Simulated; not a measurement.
# The refractive index n and extinction coefficient k of HfO₂

HfO₂ in the monoclinic space group P2₁/c; a = 5.118 Å, b = 5.186 Å, c = 5.284 Å and β = 99.4°. The response was computed with PBE and spin–orbit coupling, from independent transitions between the bands, on a mesh of 4 × 4 × 4 k-points, with Gaussian lines of 0.17 eV full width. The curves follow from the dielectric function for the field along z.

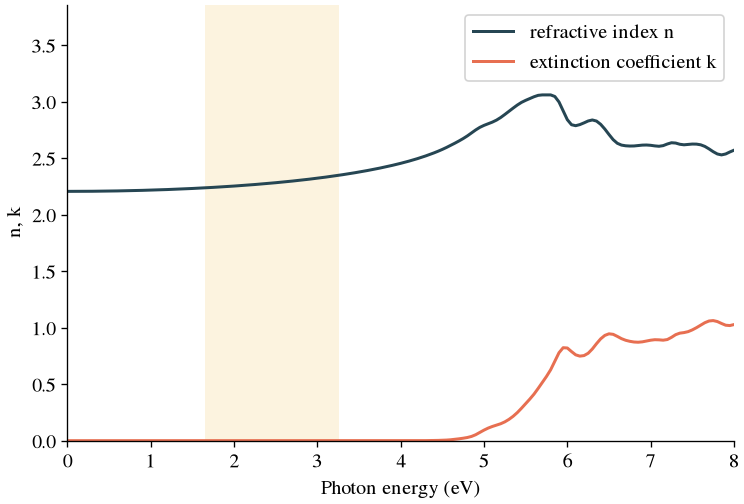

Far below the gap n is 2.21, and at 3 eV it has grown to 2.32. The smallest vertical gap on the mesh is 4.24 eV. n is largest at 5.8 eV, with 3.06. Visible light is shaded. All of it lies below the calculated gap, so a perfect crystal would be colourless at this level.

Weak waves in the curves can still stem from the k-mesh. Excitons, which would raise the index near the gap, are left out. Local fields are left out too. Since PBE tends to underestimate gaps, a measured index is probably lower.

Run time: 19 min on 8 threads of Arm Neoverse V1, shared host (SCF and optical response, PBE, spin-orbit, HfO2, 12 atoms, k-mesh 4×4×4, cutoff 420 eV, dense mesh 4×4×4).
